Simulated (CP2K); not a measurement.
# PM6 run of HCN (hydrogen cyanide)

What is the vertical singlet–triplet gap of HCN (hydrogen cyanide) at PM6? 

Program for the calculation: CP2K 2026.2.

8 further runs of the same task are left out: 7 that didn't finish, 1 set aside as unsound or not needed.

**Measured values to compare with.**

NIST CCCBDB quotes, for the gas: dipole moment 2.98 D.

The results are compared with them further down.

**1. Starting point**

The species is HCN (3 atoms), meant as a singlet with charge 0. As SMILES, `C#N`. The shape is that of a PBE0-D4/def2-TZVP optimisation.

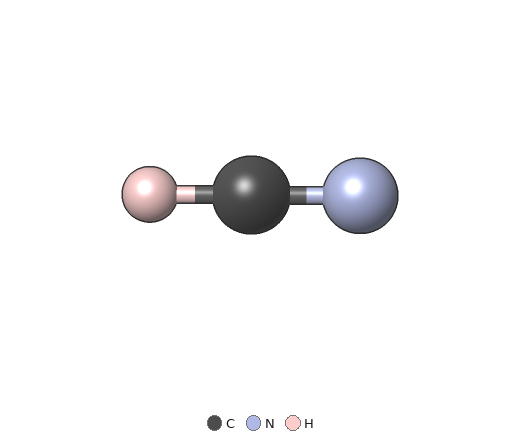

The structure, seen from a chosen angle (carbon dark grey, nitrogen light blue, hydrogen pink).

**2. The energy at PM6**

File molecule.xyz:

```xyz
3

C     -0.005600    -0.024400    -0.005600
N      0.252000     1.061000     0.255200
H     -0.246400    -1.036600    -0.249500
```

File qs.inp:

```
&GLOBAL
    PROJECT_NAME qs
    RUN_TYPE ENERGY
    PRINT_LEVEL MEDIUM
&END

&FORCE_EVAL
    METHOD QS
    &DFT
        ! Quickstep
        &QS
            METHOD PM6
            EPS_DEFAULT 1.0E-10
            &SE
                &COULOMB
                    CUTOFF [angstrom] 50
                    RC_RANGE [angstrom] 0
                &END
                &EXCHANGE
                    CUTOFF [angstrom] 50
                    RC_RANGE [angstrom] 0
                &END
            &END
        &END
        ! cluster boundary conditions
        &POISSON
            PERIODIC NONE
            POISSON_SOLVER ANALYTIC
        &END
        &SCF
            SCF_GUESS ATOMIC
            EPS_SCF 1.0E-07
            MAX_SCF 40
            &OT
                MINIMIZER CG
                PRECONDITIONER FULL_ALL
            &END
            &OUTER_SCF
                EPS_SCF 1.0E-07
                MAX_SCF 5
            &END
        &END
        &PRINT
            &MOMENTS
                PERIODIC F
                REFERENCE COM
                MAX_MOMENT 1
            &END
            &MO_CUBES
                NLUMO 3
                NHOMO -1
                WRITE_CUBE F
            &END
            &HIRSHFELD OFF
            &END
        &END
    &END
    &SUBSYS
        &CELL
            ABC 12.5 14.1 12.5
            PERIODIC NONE
        &END
        &TOPOLOGY
            COORD_FILE_NAME molecule.xyz
            COORD_FILE_FORMAT XYZ
            &CENTER_COORDINATES
            &END
        &END
    &END
&END
```

Run with:

```console
$ OMP_NUM_THREADS=1 cp2k.psmp qs.inp > qs.out
```

The log of the run:

```text
CP2K| version string:                                       CP2K version 2026.2
[...]
 GLOBAL| Method name                                                        CP2K
[...]
 GLOBAL| Run type                                                         ENERGY
[...]
                             - Atoms:                                          3
[...]
                             - Spherical basis functions:                      9
[...]
 Number of electrons:                                                         10
[...]
     1 OT CG       0.15E+00    0.0     0.45822350        -9.6999083212 -9.70E+00
[...]
     2 OT CG       0.39E+00    0.0     0.00000008       -11.5584868919 -1.25E-12
  *** SCF run converged in     2 steps ***
  Core-core repulsion energy [eV]:                            267.84375499700798
  Core Hamiltonian energy [eV]:                              -500.21232655717392
  Two-electron integral energy [eV]:                         -164.30770411299963
  Electronic energy [eV]:                                    -582.36617861367370
  Total energy [eV]:                                         -314.52242361666578
  Atomic reference energy [eV]:                               315.96997345722474
  Heat of formation [kcal/mol]:                                33.38129498206138
[...]
 SE_DIPOLE| Moment [Debye]          0.60004535       2.52501776       0.60764692
 SE_DIPOLE| Derivative [a.u.]       0.00000000       0.00000000       0.00000000
 *** WARNING in qs_scf_post_se.F:140 :: Printing of MO cube files not ***
 *** implemented for Semi-Empirical method.                           ***
 ENERGY| Total FORCE_EVAL ( QS ) energy [hartree]            -11.558486891907371
[...]
```

Wall time 1.1 s (1 thread of AMD EPYC 9R45 (Zen 5), shared host); peak memory 0.19 GiB.

**3. The triplet**

molecule.xyz is that of step 2.

File calc.inp:

```
&GLOBAL
    PROJECT calc
    RUN_TYPE ENERGY
    PRINT_LEVEL MEDIUM
&END GLOBAL

&FORCE_EVAL
    METHOD QUICKSTEP
    &DFT
        MULTIPLICITY 3
        UKS T
        &QS
            METHOD PM6
            EPS_DEFAULT 1.0E-10
            &SE
                &COULOMB
                    CUTOFF [angstrom] 50
                    RC_RANGE [angstrom] 0
                &END COULOMB
                &EXCHANGE
                    CUTOFF [angstrom] 50
                    RC_RANGE [angstrom] 0
                &END EXCHANGE
            &END SE
        &END QS
        &POISSON
            PERIODIC NONE
            POISSON_SOLVER ANALYTIC
        &END POISSON
        &SCF
            SCF_GUESS ATOMIC
            EPS_SCF 1.0E-07
            MAX_SCF 40
            &OT
                MINIMIZER CG
                PRECONDITIONER FULL_ALL
            &END OT
            &OUTER_SCF
                EPS_SCF 1.0E-07
                MAX_SCF 5
            &END OUTER_SCF
        &END SCF
        &PRINT
            &MOMENTS
                PERIODIC F
                REFERENCE COM
                MAX_MOMENT 1
            &END MOMENTS
            &MO_CUBES
                NLUMO 3
                NHOMO -1
                WRITE_CUBE F
            &END MO_CUBES
            &HIRSHFELD OFF
            &END HIRSHFELD
        &END PRINT
    &END DFT
    &SUBSYS
        &CELL
            ABC 12.5 14.1 12.5
            PERIODIC NONE
        &END CELL
        &TOPOLOGY
            COORD_FILE_NAME molecule.xyz
            COORD_FILE_FORMAT XYZ
            &CENTER_COORDINATES
            &END CENTER_COORDINATES
        &END TOPOLOGY
    &END SUBSYS
&END FORCE_EVAL
```

Run with:

```console
$ OMP_NUM_THREADS=1 cp2k.psmp calc.inp > calc.out
```

The log of the run:

```text
CP2K| version string:                                       CP2K version 2026.2
[...]
 GLOBAL| Method name                                                        CP2K
[...]
 GLOBAL| Run type                                                         ENERGY
[...]
                             - Atoms:                                          3
[...]
                             - Spherical basis functions:                      9
[...]
 Number of electrons:                                                          6
[...]
     1 OT CG       0.15E+00    0.0     0.23251539        -9.7352101331 -9.74E+00
[...]
    29 OT CG       0.75E+00    0.0     0.00000007       -11.3643665585 -4.83E-12
  *** SCF run converged in    29 steps ***
  Core-core repulsion energy [eV]:                            267.84375499700798
  Core Hamiltonian energy [eV]:                              -493.38390825162804
  Two-electron integral energy [eV]:                         -167.39997491245950
  Electronic energy [eV]:                                    -577.08389570785766
  Total energy [eV]:                                         -309.24014071084980
  Atomic reference energy [eV]:                               315.96997345722474
  Heat of formation [kcal/mol]:                               155.19364224442293
[...]
 SE_DIPOLE| Moment [Debye]          0.02891677       0.12178833       0.02597698
 SE_DIPOLE| Derivative [a.u.]       0.00000000       0.00000000       0.00000000
 *** WARNING in qs_scf_post_se.F:140 :: Printing of MO cube files not ***
 *** implemented for Semi-Empirical method.                           ***
 ENERGY| Total FORCE_EVAL ( QS ) energy [hartree]            -11.364366558532879
[...]
```

Run time: 1.6 s. Hardware: 1 thread of AMD EPYC 9R45 (Zen 5), shared host; peak memory 0.19 GiB.

**4. Summary of results**

At PM6:

| quantity | value |
| --- | --- |
| singlet: total energy | -11.55849 Eh |
| singlet: dipole moment | 2.67 D |
| singlet: heat of formation | 33.4 kcal/mol |
| triplet: total energy | -11.36437 Eh |
| triplet: dipole moment | 0.13 D |
| triplet: heat of formation | 155.2 kcal/mol |
| vertical energy of the triplet above the singlet | 5.282 eV |

At this shape the triplet lies 5.28 eV (510 kJ/mol) above the singlet. The measured dipole moment is 2.98 D (NIST CCCBDB); the computed value is 0.31 D (11 %) too low.
